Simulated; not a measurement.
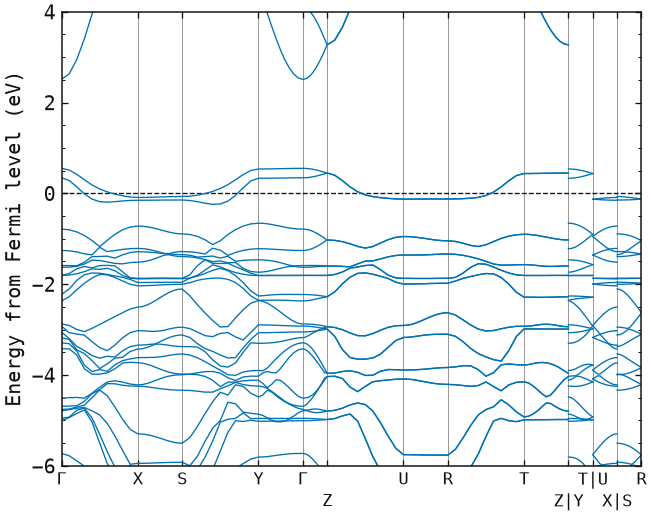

Band structure. Energies are counted from the Fermi level.

> What lattice type does the k path imply?

A primitive orthorhombic lattice: the path Γ–X–S–Y–Γ–Z–U–R–T–Z|Y–T|U–X|S–R runs through the special points of its Brillouin zone.

System: CuSiO₃, space group Pmma (No. 51), 10 atoms in the cell; a = 8.96 Å, b = 2.86 Å, c = 4.92 Å, α = 90.00°, β = 90.00°, γ = 90.00°.

Computed with an electronic-structure code: PBEsol, built-in PAW, no spin polarisation, no spin-orbit coupling, 3×9×6 k mesh, 420 eV cutoff, Fermi-Dirac smearing of 0.05 eV.

> Is there a gap at the Fermi level?

A metal: 2 bands cross the Fermi level along this path.

The run has no spin polarisation, though such a crystal can be magnetic. Semilocal functionals often make such compounds metallic where correlation or magnetic order opens a gap, which also shifts bond lengths. The PAW data sets were made with another functional. The cell is at −3 GPa in this functional. The cell is a database's computed one. Bands are joined in order of energy, so crossings between the computed points show as kinks or gaps. In reduced coordinates of the cell that was run, X is (0, 0.5, 0), S is (0, 0.5, 0.5), Y is (0, 0, 0.5), Z is (0.5, 0, 0), U is (0.5, 0.5, 0), R is (0.5, 0.5, 0.5) and T is (0.5, 0, 0.5).

Timing: the PBEsol band structure behind this (10 atoms in its input) took 19 s of wall time on 4 threads of Arm Neoverse V2, with a peak memory of 0.77 GiB. Launch command: `dft run input.yaml --threads 4 --pin off --max-ram 11264MiB --backend cpu --events-out ev --progress --plain --runs-dir out`. The host was shared, so the time is rough. The program was a development build.
